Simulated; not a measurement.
# AcCuO$_{3}$: single-point calculation

The run: single-point calculation of AcCuO$_{3}$ (Pm-3m, 5 atoms in the cell). Method and program: DFT PBEsol, scalar-relativistic, plane waves, PAW, spin-polarised.

The structure derives from a Materials Project entry. It belongs to a series of runs on one base structure; here: volume 11.752 Å³/atom. Figures and captions count atoms from 1; the log counts them from 0 in places.

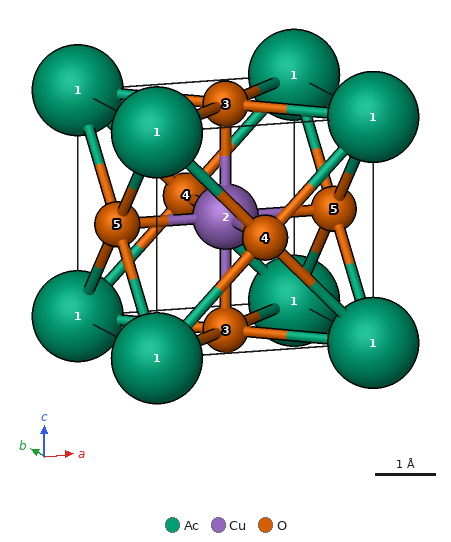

The structure as given in the input (ball-and-stick view of the cell of the calculation, seen slightly off an axis; atoms are numbered from 1 in the order of the input).

## The input
```yaml
crystal:
  lattice:
    - [3.8877120586, 0.0, 0.0]
    - [0.0, 3.8877120586, 0.0]
    - [0.0, 0.0, 3.8877120586]
  atoms:
    - { symbol: Ac, position: [0.0, 0.0, 0.0] }
    - { symbol: Cu, position: [0.5, 0.5, 0.5], spin: 0.05 }
    - { symbol: O, position: [0.5, 0.5, 0.0] }
    - { symbol: O, position: [0.5, 0.0, 0.5] }
    - { symbol: O, position: [0.0, 0.5, 0.5] }
basis:
  ecutwfc: 600
  ecutrho_ratio: 5
kpoints:
  mp_grid: { grid: [6, 6, 6] }
hamiltonian:
  xc: pbesol
scf:
  occupations: { method: gaussian, width: 0.05 }
output:
  forces: true
  stress: true
  eigenvalues: true
  populations: true
magnetization:
  spin_polarized: true
```

Run on 4 threads of Arm Neoverse V1, 24 GiB of memory available, shared host.

Run as:
```bash
dft run input.yaml --threads 4 --pin off --max-ram 6144MiB --backend cpu --events-out ev --progress --plain --runs-dir out
```

## Log
```
Ac: projections on atomic orbitals take those of the free atom [Xe 4f14] 5d10 5f0 6s2 6p6 6d1 7s2, of charge +0.00 (hamiltonian.pseudopotentials.projection_atoms); the dataset's partial waves leave at most 8.6e-6 of an orbital's norm unspanned inside its sphere
Engine: dft, aarch64-unknown-linux-gnu
Pseudopotentials: kind: paw
Pseudopotential: Ac, paw, valence charge 21, recommended cutoff 590 eV (normal), Ac.paw
Pseudopotential: Cu, paw, valence charge 19, recommended cutoff 420 eV (normal), Cu.paw
Pseudopotential: O, paw, valence charge 6, recommended cutoff 420 eV (normal), O.paw
Functional definition: PBEsol
  exchange = pbesol_x
  correlation = pbesol_c
Crystal: 5 atoms, lattice volume = 58.760 Å³
Basis set: ecut = 600 eV, 1935 PW (Γ), exchange–correlation on 72×72×72 points (8 copies of the dense FFT grid, shifted against one another)
Bands: 35, of which v1, the nominal top of the filled ones, is band 29 counted from 1 (28 counted from 0)
Symmetry: 48 space group operations
Space group: Pm-3m (ITA 221), of the structure as read, at distance tolerance 3.9e-5 Å
Magnetic group: BNS 221.92 (UNI 1594), of the structure as read, at distance tolerance 3.9e-5 Å
k-points: 20 of 216
Non-local potential: Ac, projectors of the file, l = 0: 3, l = 1: 3, l = 2: 3, l = 3: 3
Non-local potential: Cu, projectors of the file, l = 0: 3, l = 1: 2, l = 2: 3, l = 3: 1
Non-local potential: O, projectors of the file, l = 0: 2, l = 1: 2, l = 2: 1
PAW form: soft (Blöchl's): semilocal exchange-correlation on the pseudo side does not see the compensation charge
PAW frozen core: Ac, regenerated for the run's functional, and the local potential with it (the file was generated under x = pbe(κ = 0.804, μ = 0.2195149727645171), c = pbe(β = 0.06672455060314922))
PAW frozen core: Cu, regenerated for the run's functional, and the local potential with it (the file was generated under x = pbe(κ = 0.804, μ = 0.2195149727645171), c = pbe(β = 0.06672455060314922))
PAW frozen core: O, regenerated for the run's functional, and the local potential with it (the file was generated under x = pbe(κ = 0.804, μ = 0.2195149727645171), c = pbe(β = 0.06672455060314922))
PAW one-centre angular grid: Ac, 590 points (default); XC on 64 Gauss nodes
PAW one-centre angular grid: Cu, 590 points (default); XC on 64 Gauss nodes
PAW one-centre angular grid: O, 110 points (default); XC on 64 Gauss nodes
Initial density: superposition of atomic densities (chi_scale 0.1, normalization cell, long waves kept (reshape's long-wave potential 0.00 eV rms))
Starting moments: Σ|m| = 0.05 μB on 1 of 5 sites
Initial wavefunctions: pseudopotential atomic-orbital guess
Functional: x = pbesol(κ = 0.804, μ = 0.12345679012345678), c = pbesol(β = 0.046)
SCF iter   1: F=—  HF=-24138.089252 eV  |F-HF|=—  |Δ(HF+E_count)|=         —  Δρ=1.46e-1 (↑1.46e-1 ↓1.44e-1)  dr2=4.92e1  dr2_m=5.69e-4  M=0.035 μB ∫|m|=0.036 μB  β_m=0.30  ethr=3.10e-3  ⟨swp⟩=11.8  Hψ=7985  notcnv=0
preconditioner: auto → Kerker (q_TF=auto, 2.722 Å⁻¹)  [metal: Δε(μ)=0.012 eV  Ē_g=10.026 eV  σ=0.050 eV  W_gap=0.13  n_scr=18 (ndim 8)  ℏωp=29.9 eV  f_vac=0.000  D(μ)=3.85/eV (n_scr^D=32)]
spin=Collinear: Kerker preconditioning applied to the charge; magnetization (m = ρ↑ − ρ↓) channel mixes plain (no charge-response kernel on spin).
SCF iter   2: F=—  HF=-24135.004511 eV  |F-HF|=—  |Δ(HF+E_count)|=    3.08e0  Δρ=5.32e-2 (↑5.01e-2 ↓5.32e-2)  dr2=5.00e0  dr2_m=3.08e-3  M=0.009 μB ∫|m|=0.010 μB  β_m=0.30  ethr=3.10e-3  ⟨swp⟩=4.1  Hψ=3935  notcnv=0  defer=44
preconditioner: auto → Resta (q_TF=auto, 2.722 Å⁻¹)  ε∞=8.0  [insulator: Δε(μ)=0.060 eV  Ē_g=11.294 eV  σ=0.050 eV  W_gap=0.53  n_scr=18 (ndim 8)  ℏωp=29.9 eV  f_vac=0.000  D(μ)=1.62/eV (n_scr^D=6)  ε∞_Penn≈8.0]
spin=Collinear: Resta preconditioning applied to the charge; magnetization (m = ρ↑ − ρ↓) channel mixes plain (no charge-response kernel on spin).
SCF iter   3: F=—  HF=-24133.537435 eV  |F-HF|=—  |Δ(HF+E_count)|=    1.47e0  Δρ=3.12e-2 (↑3.12e-2 ↓3.08e-2)  dr2=3.37e0  dr2_m=7.64e-5  M=0.035 μB ∫|m|=0.035 μB  β_m=0.30  ethr=3.10e-3  ⟨swp⟩=3.0  Hψ=3220  notcnv=0  defer=58
SCF iter   4: F=—  HF=-24132.894920 eV  |F-HF|=—  |Δ(HF+E_count)|=   6.43e-1  Δρ=1.81e-2 (↑1.81e-2 ↓1.79e-2)  dr2=1.32e0  dr2_m=4.88e-5  M=0.038 μB ∫|m|=0.038 μB  β_m=1.00  ethr=3.10e-3  ⟨swp⟩=3.1  Hψ=2011  notcnv=0  defer=60
SCF iter   5: F=—  HF=-24132.553997 eV  |F-HF|=—  |Δ(HF+E_count)|=   3.41e-1  Δρ=2.46e-2 (↑2.17e-2 ↓2.46e-2)  dr2=7.45e-1  dr2_m=1.30e-3  M=0.010 μB ∫|m|=0.012 μB  β_m=0.30  ethr=2.28e-3  ⟨swp⟩=6.1  Hψ=3438  notcnv=0  defer=54
SCF iter   6: F=—  HF=-24132.536499 eV  |F-HF|=—  |Δ(HF+E_count)|=   1.75e-2  Δρ=1.41e-2 (↑1.21e-2 ↓1.41e-2)  dr2=2.42e-1  dr2_m=6.59e-4  M=0.011 μB ∫|m|=0.012 μB  β_m=0.30  ethr=1.28e-3  ⟨swp⟩=2.5  Hψ=1873  notcnv=0  defer=50
SCF iter   7: F=—  HF=-24132.515842 eV  |F-HF|=—  |Δ(HF+E_count)|=   2.07e-2  Δρ=3.00e-3 (↑1.93e-3 ↓3.00e-3)  dr2=1.21e-2  dr2_m=2.27e-4  M=0.015 μB ∫|m|=0.016 μB  β_m=0.30  ethr=4.17e-4  ⟨swp⟩=3.0  Hψ=1629  notcnv=0  defer=50
SCF iter   8: F=—  HF=-24132.512692 eV  |F-HF|=—  |Δ(HF+E_count)|=   3.15e-3  Δρ=1.57e-3 (↑1.05e-3 ↓1.57e-3)  dr2=3.18e-3  dr2_m=1.24e-4  M=0.015 μB ∫|m|=0.016 μB  β_m=0.30  ethr=2.09e-5  ⟨swp⟩=1.7  Hψ=1440  notcnv=0  defer=50
SCF iter   9: F=—  HF=-24132.515205 eV  |F-HF|=—  |Δ(HF+E_count)|=   2.51e-3  Δρ=2.19e-3 (↑2.19e-3 ↓1.65e-3)  dr2=5.46e-3  dr2_m=4.08e-5  M=0.017 μB ∫|m|=0.017 μB  β_m=0.30  ethr=5.48e-6  ⟨swp⟩=2.0  Hψ=2576  notcnv=0  defer=50
SCF iter  10: F=—  HF=-24132.514740 eV  |F-HF|=—  |Δ(HF+E_count)|=   4.65e-4  Δρ=9.70e-4 (↑9.70e-4 ↓4.75e-4)  dr2=6.82e-4  dr2_m=3.85e-5  M=0.015 μB ∫|m|=0.016 μB  β_m=0.30  ethr=5.48e-6  ⟨swp⟩=1.1  Hψ=1438  notcnv=0  defer=50
SCF iter  11: F=—  HF=-24132.514782 eV  |F-HF|=—  |Δ(HF+E_count)|=   4.26e-5  Δρ=3.61e-4 (↑3.61e-4 ↓1.51e-4)  dr2=2.93e-5  dr2_m=3.07e-5  M=0.014 μB ∫|m|=0.015 μB  β_m=0.30  ethr=1.18e-6  ⟨swp⟩=1.0  Hψ=1379  notcnv=0  defer=50
Mixer restart at iter 11: flushing history
spin-set hold released at iteration 11 (site moments contracting): the magnetisation degrees of freedom join the quasi-Newton model from the next iteration; the mixer history was flushed
SCF iter  12: F=—  HF=-24132.514786 eV  |F-HF|=—  |Δ(HF+E_count)|=   3.19e-6  Δρ=2.31e-4 (↑2.31e-4 ↓2.05e-4)  dr2=6.49e-6  dr2_m=2.34e-5  M=0.013 μB ∫|m|=0.014 μB  β_m=0.65  ethr=5.05e-8  ⟨swp⟩=1.6  Hψ=1513  notcnv=0  defer=50
SCF iter  13: F=—  HF=-24132.514796 eV  |F-HF|=—  |Δ(HF+E_count)|=   1.08e-5  Δρ=2.94e-4 (↑2.94e-4 ↓9.70e-5)  dr2=4.88e-5  dr2_m=9.47e-6  M=0.011 μB ∫|m|=0.012 μB  β_m=0.69  ethr=1.12e-8  ⟨swp⟩=2.0  Hψ=2514  notcnv=0  defer=50
SCF iter  14: F=—  HF=-24132.514793 eV  |F-HF|=—  |Δ(HF+E_count)|=   3.17e-6  Δρ=1.27e-4 (↑6.89e-5 ↓1.27e-4)  dr2=9.58e-6  dr2_m=2.43e-6  M=0.008 μB ∫|m|=0.008 μB  β_m=0.84  ethr=1.12e-8  ⟨swp⟩=2.0  Hψ=2525  notcnv=0  defer=50
SCF iter  15: F=—  HF=-24132.514794 eV  |F-HF|=—  |Δ(HF+E_count)|=   1.15e-6  Δρ=7.95e-5 (↑2.97e-5 ↓7.95e-5)  dr2=2.62e-6  dr2_m=9.84e-7  M=0.005 μB ∫|m|=0.005 μB  β_m=0.79  ethr=1.12e-8  ⟨swp⟩=1.5  Hψ=1690  notcnv=0  defer=50
SCF iter  16: F=—  HF=-24132.514795 eV  |F-HF|=—  |Δ(HF+E_count)|=   2.63e-8  Δρ=4.17e-5 (↑4.17e-5 ↓2.37e-5)  dr2=7.14e-7  dr2_m=3.39e-7  M=0.003 μB ∫|m|=0.003 μB  β_m=0.89  ethr=4.51e-9  ⟨swp⟩=2.0  Hψ=2421  notcnv=0  defer=50
SCF iter  17: F=—  HF=-24132.514795 eV  |F-HF|=—  |Δ(HF+E_count)|=   3.59e-7  Δρ=1.87e-5 (↑1.17e-5 ↓1.87e-5)  dr2=1.83e-7  dr2_m=7.70e-8  M=0.001 μB ∫|m|=0.002 μB  β_m=0.95  ethr=1.23e-9  ⟨swp⟩=1.9  Hψ=1795  notcnv=0  defer=50
SCF iter  18: F=—  HF=-24132.514795 eV  |F-HF|=—  |Δ(HF+E_count)|=   6.98e-8  Δρ=3.85e-6 (↑3.85e-6 ↓3.03e-6)  dr2=1.71e-8  dr2_m=1.38e-9  M=0.000 μB ∫|m|=0.000 μB  β_m=0.97  ethr=1.72e-10  ⟨swp⟩=12.9  Hψ=6760  notcnv=0
SCF iter  19: F=-24132.514795 eV  HF=-24132.514795 eV  |F-HF|=1.58e-9  |Δ(HF+E_count)|=  1.24e-10  Δρ=1.26e-6 (↑1.26e-6 ↓8.88e-7)  dr2=2.14e-9  dr2_m=3.44e-11  M=0.000 μB ∫|m|=0.000 μB  ethr=2.95e-11  ⟨swp⟩=3.0  Hψ=3399  notcnv=0
SCF 1 converged in 19 iterations: F = -24132.514795 eV  dr2 = 2.14e-9
  greatest PAW one-centre occupation: 1.000 electrons in one spin orbital (limit 2), on the Cu atom at site 1 (counted from 0), in its partial waves of l = 0
```

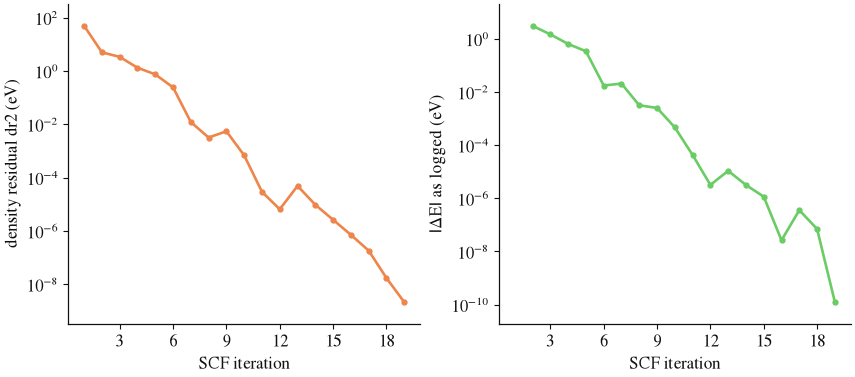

Convergence of the self-consistent field: density residual dr2 and size of the energy change against the SCF iteration. The residual comes down, with one marked jump up, by a factor of about 8, at step 13.

```
WARN: the starting moments were not kept: the SCF closed with an absolute magnetisation of 1.0e-5 μB, where they sum to 0.05 μB in size (1 site). That is at most 0.1 of that sum. Measured as dr2_m measures the in/out step, that magnetisation stands 4.0e-11 eV from none, at or under the dr2_threshold of 1.0e-7 eV: it is no larger than a step whose dr2_m would equal this threshold. The system may hold no moment; this SCF shows only that its start led to no more than that. To try another start: raise the starting moments (crystal.atoms[].spin, magnetization.per_species, magnetization.initial_magnetization, or on a non-collinear deck that types none of these the spinor_matrix: blocks that start its atoms; where the total moment is fixed, keep their sum and leave initial_magnetization as it is; typed ones take the place of any that the run laid by itself, positive ones on a crystal's lanthanoids without a Hubbard term where scf.initial_density.shell_occupations: [] is typed) or, if the notice of its spin-set hold's release reads "site moments contracting" or "site moments show no strong build", lengthen the hold (scf.mixing.spin_hold: { on: { confirm: 4 } }). Each may lead to a state that holds a moment. A second SCF, from the converged charge density, with the starting moments and any scf.initial_density.shell_occupations laid on it anew, would have followed, and was not run: the deck does not ask for one (magnetization.retry_lost_moments is false, the default). To let it run, set magnetization.retry_lost_moments: true and run the deck again, where that key's refused combinations let it; where memory then withholds it, that run's warning says so.
SCF converged after 19 iterations
Magnetization: 0.0000 μB (29.0000 up, 29.0000 down)
Absolute magnetization: 0.0000 μB (∫|ρ↑−ρ↓|, with the PAW one-centre terms)
Spin contamination: 0.0000 ħ² per cell (⟨S²⟩ above its minimum at these occupations)
Per-site moments (μB) at R_I (Å): [(-2.230742985093642e-7, 1.1339738684739187), (1.6036861421489703e-6, 0.80184061208625), (2.3291859361075858e-6, 0.80184061208625), (2.329185936261036e-6, 0.80184061208625), (2.329185936339793e-6, 0.80184061208625)]
Free energy (F): -24132.514795 eV
Harris-Foulkes:  -24132.514795 eV  (|F-HF|=1.58e-9)
Internal energy: -24132.511108 eV  (E = F + TS)
E sigma→0 (E₀):  -24132.512951 eV
Entropy (-TS):   -0.003687 eV (-0.737 meV/atom)
Fermi energy:    14.672160 eV
--- Per-component energies (eV) ---
  E_band       = -829.052915
  E_kinetic    = 1219.778144
  E_local      = -8192.932774  (includes V_loc(G=0)·N_el)
  E_nonlocal   = 1164.081270
  E_hartree    = 3289.348708
  E_xc         = -924.183420
  E_vxc        = -623.503558  (∫ρ·V_xc dr)
  E_paw        = -13552.293488  (= ΣΔE_a)
  E_vpaw       = -975.170784  (= ΣTr[D̂ρ^β])
  E_aug_tail   = 0.001273  (compensation charges beyond the density's cutoff)
  E_ewald      = -7136.860695
  E_core_change = 0.549875  (= ΣΔE_core)
  E_smearing   = -0.003687  (= −TS)
  E_closure    = 0.000000  (closes the sum)
  Σ components = -24132.514795   (vs F -24132.514795, Δ=0.00e0)
--- Forces (eV/Å), atoms counted from 1 ---
  atom   1  Ac     0.00000000     0.00000000     0.00000000
  atom   2  Cu     0.00000000    -0.00000000     0.00000000
  atom   3  O      0.00000000     0.00000000    -0.00000000
  atom   4  O      0.00000000    -0.00000000    -0.00000000
  atom   5  O      0.00000000    -0.00000000    -0.00000000
  max |Σ_I F_I| component: 1.59e-28 eV/Å
--- Stress (GPa, compression-positive) ---
        0.141062      -0.000000       0.000000
        0.000000       0.141062       0.000000
        0.000000       0.000000       0.141062
  P = ⅓ Tr σ = 0.1411 GPa (1.411 kbar)
--- Band table (eV; the first three rows and the last of 40) ---
  k-point 0 ↑: bands = ["-97.9867", "-56.9963", "-56.9963", "-56.9924", "-56.9924", "-56.9924", "-55.4896", "-55.4896", "-55.4896", "-18.0471", "-3.5696", "-1.9869", "-1.9869", "2.2184", "2.2184", "2.2184", "10.5634", "10.5634", "10.5634", "11.7608", "11.7608", "11.7608", "12.5281", "12.5281", "12.6405", "12.6405", "12.6405", "14.0275", "14.0275", "14.0275", "18.2310", "18.2310", "20.2920", "21.9293", "21.9293"]
  k-point 1 ↑: bands = ["-97.9867", "-56.9963", "-56.9962", "-56.9924", "-56.9924", "-56.9924", "-55.4896", "-55.4896", "-55.4896", "-18.0312", "-3.6008", "-2.1324", "-1.9754", "2.2769", "2.2769", "2.4589", "9.9584", "10.4738", "10.4738", "11.4565", "11.4565", "11.7652", "12.3458", "12.5343", "12.5411", "12.8528", "12.8528", "13.9564", "13.9564", "14.0215", "18.7636", "18.8181", "21.1059", "21.9832", "22.3594"]
  k-point 2 ↑: bands = ["-97.9867", "-56.9963", "-56.9959", "-56.9925", "-56.9925", "-56.9924", "-55.4897", "-55.4896", "-55.4896", "-17.9991", "-3.7168", "-2.3079", "-1.9523", "2.3993", "2.3993", "2.8740", "9.1664", "10.2157", "10.2157", "11.1102", "11.1102", "11.7740", "11.8670", "11.9557", "12.5329", "13.0598", "13.0598", "13.8860", "13.8860", "14.3778", "20.0126", "20.0603", "22.1315", "22.3116", "22.6520"]
  k-point 19 ↓: bands = ["-97.9867", "-56.9956", "-56.9956", "-56.9926", "-56.9926", "-56.9926", "-55.4896", "-55.4896", "-55.4896", "-17.8766", "-2.3697", "-2.3697", "-2.3697", "1.3872", "1.3872", "1.3872", "7.4400", "9.2641", "9.2641", "10.7568", "10.7568", "10.7568", "13.9644", "13.9644", "13.9644", "14.1341", "14.1341", "14.1341", "16.7775", "16.7775", "20.5633", "20.5633", "20.5633", "22.3399", "22.3399"]
--- Löwdin populations: 5 sites ---
  site symbol       q [e]    m [muB]
     0     Ac     20.4966    -0.0000
     1     Cu     17.6227     0.0000
     2      O      6.5710     0.0000
     3      O      6.5710     0.0000
     4      O      6.5710     0.0000
  spilling = 0.002891 (of n_electrons = 58.000000)
```

## File populations.tsv
```
# site	symbol	l	j	q_up	q_dn
# orbitals = lowdin
# n_electrons = 58.000000
# spilling = 0.002891
# projection_atom_Ac: [Xe 4f14] 5d10 5f0 6s2 6p6 6d1 7s2
0	Ac	0_6S	-	0.948441	0.948441
0	Ac	0_7S	-	0.180020	0.180020
0	Ac	1_6P	-	2.955762	2.955762
0	Ac	2_5D	-	4.999941	4.999941
0	Ac	2_6D	-	0.839848	0.839849
0	Ac	3_5F	-	0.324265	0.324265
1	Cu	0_3S	-	0.993923	0.993923
1	Cu	0_4S	-	0.223479	0.223479
1	Cu	1_3P	-	2.997407	2.997407
1	Cu	2_3D	-	4.596564	4.596562
2	O	0_2S	-	0.860992	0.860992
2	O	1_2P	-	2.424510	2.424508
3	O	0_2S	-	0.860992	0.860992
3	O	1_2P	-	2.424510	2.424508
4	O	0_2S	-	0.860992	0.860992
4	O	1_2P	-	2.424510	2.424508
```

## Summary

- outcome: converged
- space group (tolerance 0.01 Å): Pm-3m (221)
- electrons treated: 58
- free energy: −24132.5148 eV
- Fermi energy: 14.672 eV
- gap on the k-point mesh: none (metallic)
- net moment of the cell: 0.00 μB
- integrated absolute moment: 0.00 μB
- pressure: 0.14 GPa
- largest force (length of the vector): under 0.001 eV/Å
- wall time: 5.7 s (CPU time 20 s)
- peak memory: 0.58 GiB

## Remarks

The program warns: some starting moments were not kept. Spin–orbit coupling is left out, which matters for Ac.
